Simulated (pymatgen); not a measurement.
# Replacing Li by Cs in Li₃ClO: what the powder lines tell

Li₃ClO (space group Pm3̄m, No. 221); a = 3.908 Å (computed by DFT). Kinematic patterns for neutrons of 1.1545 Å, with 50 % of the Li atoms replaced at random by Cs. Each pattern is scaled to its strongest line.

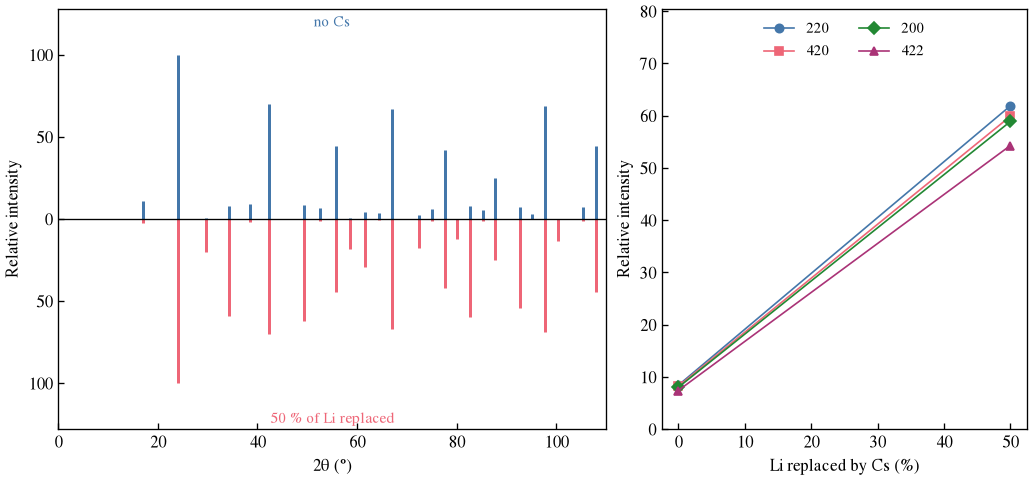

(220) at 49.38° changes most, from 8 % of the strongest line to 62 %. For neutrons Li has a scattering length of −1.9 fm and Cs one of 5.4 fm, so the site's average goes to 1.8 fm. The cell was kept fixed, so the lines stay where they are; in a real solid solution the lattice constants would change too and shift them.

What the underlying runs cost (pymatgen, neutron powder pattern, Li3ClO): 2 runs, 1.9 to 2 s each, on 1 thread of Arm Neoverse N1, shared host.
